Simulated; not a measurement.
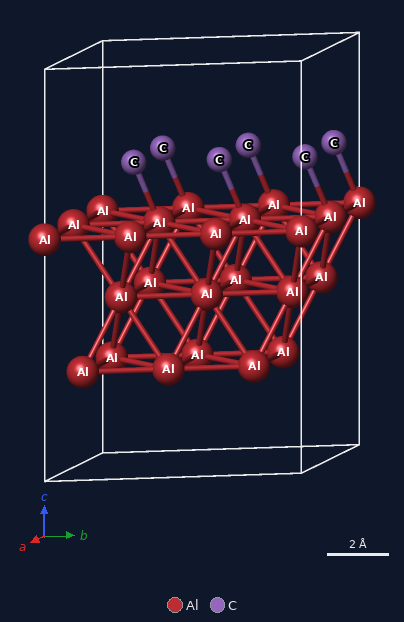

Fig. 1: The input geometry (ball-and-stick view of the 2 × 3 repeat of the cell, with the vacuum cut short, seen slightly off an axis).

# Al₃C: single-point calculation (part 1 of 3)

The run: single-point calculation of Al₃C (slab, 4 atoms in the cell). Method and program: DFT PBE, scalar-relativistic, plane waves, PAW, spin-polarised.

The structure derives from an entry of the Crystallography Open Database. Figures and captions count atoms from 1; the log counts them from 0 in places.

Input file
```yaml
crystal:
  lattice:
    - [2.8571514048, 0.0, 0.0]
    - [-1.4285757024, 2.474365699, 0.0]
    - [0.0, 0.0, 21.6016424675]
  atoms:
    - { symbol: Al, position: [0.6666666667, 0.3333333333, 0.1851711047] }
    - { symbol: Al, position: [0.3333333333, 0.6666666667, 0.2916873739] }
    - { symbol: Al, position: [0.0, 0.0, 0.3981939096] }
    - { symbol: C, position: [0.2222222222, -0.2222222222, 0.4967975229], spin: 2.0 }
basis:
  ecutwfc: 420
kpoints:
  mp_grid: { grid: [9, 9, 1] }
hamiltonian:
  xc: pbe
scf:
  occupations: { method: gaussian, width: 0.1 }
output:
  forces: true
  eigenvalues: true
  populations: true
magnetization:
  spin_polarized: true
efield:
  axis: 3
  dipole_correction: true
  ramp_width: 0.04
```

Machine: 1 thread of Intel Xeon @ 2.50GHz (Skylake/Cascade Lake), 32 GiB of memory available, shared host.

Run as:
```bash
dft run input.yaml --threads 1 --pin off --max-ram 3072MiB --backend cpu --events-out ev --progress --plain --runs-dir out
```

The program's output
```
Engine: dft, x86_64-unknown-linux-gnu
Pseudopotentials: kind: paw
Pseudopotential: Al, paw, valence charge 3, recommended cutoff 420 eV (normal), Al.paw
Pseudopotential: C, paw, valence charge 4, recommended cutoff 420 eV (normal), C.paw
Functional definition: PBE
  parameter kappa = 0.804
  parameter beta = 0.06672455060314922
  exchange = pbe_x(kappa = kappa, mu = beta*pi^2/3)
  correlation = pbe_c(beta = beta)
Crystal: 4 atoms, lattice volume = 152.716 Å³
Basis set: ecut = 420 eV, 2989 PW (Γ), exchange–correlation on 40×40×300 points (8 copies of the dense FFT grid, shifted against one another)
Bands: 12, of which v1, the nominal top of the filled ones, is band 7 counted from 1 (6 counted from 0)
Symmetry: 2 space group operations
k-points: 25 of 81 (time reversal used)
Non-local potential: Al, projectors of the file, l = 0: 2, l = 1: 2, l = 2: 1
Non-local potential: C, projectors of the file, l = 0: 2, l = 1: 2, l = 2: 1
PAW form: soft (Blöchl's): semilocal exchange-correlation on the pseudo side does not see the compensation charge
PAW one-centre angular grid: Al, 110 points (default); XC on 64 Gauss nodes
PAW one-centre angular grid: C, 110 points (default); XC on 64 Gauss nodes
Initial density: superposition of atomic densities (neutral atoms: chi_scale 0, normalization atom)
Starting moments: Σ|m| = 2 μB on 1 of 4 sites
Initial wavefunctions: pseudopotential atomic-orbital guess
Functional: x = pbe(κ = 0.804, μ = 0.2195149727645171), c = pbe(β = 0.06672455060314922)
```

The PBE single point behind this (4 atoms in its input) took 25 s (wall time) on one thread of Intel Xeon Platinum 8259CL (Skylake/Cascade Lake). The machine was shared, and the program was a development build.
